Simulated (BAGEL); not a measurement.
# C2H3N (isocyanomethane) at B3LYP/6-31G(d) (density fitting with cc-pvqz-jkfit, spherical functions)

What is the energy change on altering one bond length of C2H3N (isocyanomethane) at B3LYP/6-31G* (density fitting with cc-pvqz-jkfit, spherical functions)? 

The calculation is run with BAGEL 1.2.2.

1 further run of the same task is left out (it didn't finish).

**Experimental background.**

From NIST CCCBDB, for the gas: dipole moment 3.85 D.

The results are compared with them further down.

### Step 1. The system as given

C2H3N has 6 atoms, charge 0, and is taken as a singlet. As SMILES, `[C-]#[N+]C`. Geometry: relaxed at PBE0-D4/def2-TZVP.

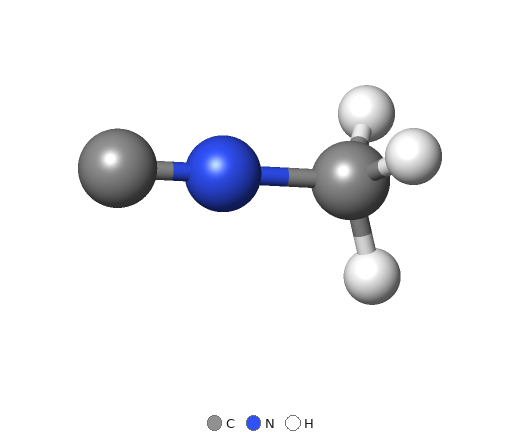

The structure, seen from a chosen angle (carbon grey, nitrogen blue, hydrogen white).

### Step 2. The energy at B3LYP/6-31G(d) (density fitting with cc-pvqz-jkfit, spherical functions)

Contents of calc.json:

```json
{ "bagel": [

{
  "title": "molecule",
  "basis": "6-31gs.json",
  "df_basis": "cc-pvqz-jkfit",
  "angstrom": true,
  "geometry": [
    { "atom": "C", "xyz": [    0.799440,   -1.723200,    0.884040 ] },
    { "atom": "N", "xyz": [    0.355210,   -0.765800,    0.392860 ] },
    { "atom": "C", "xyz": [   -0.182520,    0.393390,   -0.201820 ] },
    { "atom": "H", "xyz": [   -1.130780,    0.156250,   -0.686030 ] },
    { "atom": "H", "xyz": [    0.510850,    0.783150,   -0.948300 ] },
    { "atom": "H", "xyz": [   -0.352210,    1.156210,    0.559240 ] }
  ]
},
{ "title": "ks", "xc_func": "b3lyp", "charge": 0 },
{ "title": "print", "file": "orbitals.molden", "orbitals": true }

]}
```

The basis set 6-31G* is read from a file made from the Basis Set Exchange's data (not shown).

Launch:

```sh
$ BAGEL_NUM_THREADS=1 BAGEL calc.json > calc.out
```

Log:

```text
* using 1 threads per process

  ===============================================================
  ===============================================================

  *** Geometry ***

  { "atom" : "C", "xyz" : [      1.510723,     -3.256376,      1.670593 ] },
  { "atom" : "N", "xyz" : [      0.671250,     -1.447152,      0.742398 ] },
  { "atom" : "C", "xyz" : [     -0.344913,      0.743399,     -0.381385 ] },
  { "atom" : "H", "xyz" : [     -2.136865,      0.295270,     -1.296409 ] },
  { "atom" : "H", "xyz" : [      0.965367,      1.479939,     -1.792027 ] },
  { "atom" : "H", "xyz" : [     -0.665580,      2.184920,      1.056810 ] },

  Number of auxiliary basis functions:      471

  Since a DF basis is specified, we compute 2- and 3-index integrals:
    o Being stored without compression. Storage requirement is 0.009 GB

  Number of basis functions:       48
  Number of electrons      :       22

    * METHOD: MOLECULE                             0.16

  *** Kohn-Sham DFT ***

    * Removing 9431 points whose weight is below 1.00e-10
    * Grid points: 80005

  === Nuclear Repulsion ===
    60.3515969150

       - DIIS with orbital gradients will be used.

  === KS iteration (b3lyp / 6-31gs.json) ===
      0       -113.50586481          0.19526996           0.12
      1       -117.23654721          0.17439953           0.11
      2       -118.06487456          0.21967734           0.10
      3       -131.40003781          0.09580821           0.10
      4       -131.80017233          0.07525476           0.10
      5       -132.37738132          0.04893789           0.09
      6       -132.53321729          0.03541194           0.10
      7       -132.67895358          0.01560087           0.10
      8       -132.70830472          0.00505548           0.10
      9       -132.71266707          0.00035898           0.10
     10       -132.71269695          0.00007338           0.10
     11       -132.71269765          0.00001172           0.10
     12       -132.71269767          0.00000277           0.10
     13       -132.71269767          0.00000071           0.09
     14       -132.71269767          0.00000002           0.10
     15       -132.71269767          0.00000000           0.10
    * SCF iteration converged.

    * Permanent dipole moment:
           (    0.546218,    -1.177407,     0.604037) a.u.

    * METHOD: KS                                   1.82

    * METHOD: PRINT                                0.01

  ===============================================================
```

Run time: 2.1 s. Hardware: 1 thread of Arm Neoverse V1, shared host; peak memory 0.2 GiB.

### Step 3. The distorted shape

Contents of input.json:

```json
{ "bagel" : [

{
  "title" : "molecule",
  "basis" : "6-31gs.json",
  "df_basis" : "cc-pvqz-jkfit",
  "angstrom" : true,
  "geometry" : [
    { "atom" : "C", "xyz" : [       1.083946,      -1.652051,       1.029317 ] },
    { "atom" : "N", "xyz" : [       0.639716,      -0.694651,       0.538137 ] },
    { "atom" : "C", "xyz" : [       0.101986,       0.464539,      -0.056543 ] },
    { "atom" : "H", "xyz" : [      -1.130780,       0.156250,      -0.686030 ] },
    { "atom" : "H", "xyz" : [       0.795356,       0.854299,      -0.803023 ] },
    { "atom" : "H", "xyz" : [      -0.067704,       1.227359,       0.704517 ] }
  ]
},

{
  "title" : "ks",
  "xc_func" : "b3lyp",
  "charge" : 0
},

{
  "title" : "print",
  "file" : "orbitals.molden",
  "orbitals" : true
}

]}
```

The basis set 6-31G* is read from a file made from the Basis Set Exchange's data (not shown).

Launch:

```sh
$ BAGEL_NUM_THREADS=1 BAGEL input.json > input.out
```

Log:

```text
* using 1 threads per process

  ===============================================================
  ===============================================================

  *** Geometry ***

  { "atom" : "C", "xyz" : [      2.048361,     -3.121924,      1.945127 ] },
  { "atom" : "N", "xyz" : [      1.208888,     -1.312700,      1.016932 ] },
  { "atom" : "C", "xyz" : [      0.192726,      0.877851,     -0.106851 ] },
  { "atom" : "H", "xyz" : [     -2.136865,      0.295270,     -1.296409 ] },
  { "atom" : "H", "xyz" : [      1.503005,      1.614391,     -1.517494 ] },
  { "atom" : "H", "xyz" : [     -0.127942,      2.319372,      1.331344 ] },

  Number of auxiliary basis functions:      471

  Since a DF basis is specified, we compute 2- and 3-index integrals:
    o Being stored without compression. Storage requirement is 0.009 GB

  Number of basis functions:       48
  Number of electrons      :       22

    * METHOD: MOLECULE                             0.16

  *** Kohn-Sham DFT ***

    * Removing 9042 points whose weight is below 1.00e-10
    * Grid points: 80394

  === Nuclear Repulsion ===
    59.3316343111

       - DIIS with orbital gradients will be used.

  === KS iteration (b3lyp / 6-31gs.json) ===
      0       -113.38452209          0.19381851           0.12
      1       -117.01784073          0.16978726           0.10
      2       -117.54387870          0.21651301           0.10
      3       -130.61249698          0.12117208           0.09
      4       -129.63137375          0.10136747           0.10
      5       -132.12198997          0.05838313           0.09
      6       -132.15864419          0.05957397           0.09
      7       -132.57548185          0.02677066           0.09
      8       -132.66128465          0.00977096           0.09
      9       -132.67477892          0.00323884           0.09
     10       -132.67641290          0.00079303           0.09
     11       -132.67650936          0.00007765           0.09
     12       -132.67651009          0.00002698           0.10
     13       -132.67651022          0.00000448           0.10
     14       -132.67651022          0.00000181           0.09
     15       -132.67651022          0.00000032           0.09
     16       -132.67651022          0.00000016           0.09
     17       -132.67651022          0.00000004           0.09
     18       -132.67651022          0.00000002           0.09
     19       -132.67651022          0.00000000           0.09
    * SCF iteration converged.

    * Permanent dipole moment:
           (    0.459293,    -1.154216,     0.548534) a.u.

    * METHOD: KS                                   2.19

    * METHOD: PRINT                                0.01

  ===============================================================
```

Run time: 2.5 s. Hardware: 1 thread of Arm Neoverse V1, shared host; peak memory 0.2 GiB.

### Step 4. Summary of results

Level: B3LYP/6-31G* (density fitting with cc-pvqz-jkfit, spherical functions).

| quantity | value |
| --- | --- |
| first shape: total energy | -132.71270 Eh |
| first shape: dipole moment | 3.64 D |
| first shape: HOMO energy | -7.95 eV |
| first shape: LUMO energy | 1.08 eV |
| first shape: HOMO–LUMO gap | 9.03 eV |
| distorted shape: total energy | -132.67651 Eh |
| distorted shape: dipole moment | 3.45 D |
| distorted shape: HOMO energy | -8.05 eV |
| distorted shape: LUMO energy | -0.08 eV |
| distorted shape: HOMO–LUMO gap | 7.97 eV |
| energy change with the C3–H4 bond stretched from 1.091 to 1.418 Å | 0.985 eV |

In words: With the C3–H4 bond stretched from 1.091 to 1.418 Å the energy rises by 0.98 eV (95.0 kJ/mol). The first shape isn't relaxed at this level, so the change isn't measured from a minimum. The measured dipole moment is 3.85 D (NIST CCCBDB); the computed value is 0.21 D (5 %) too low.
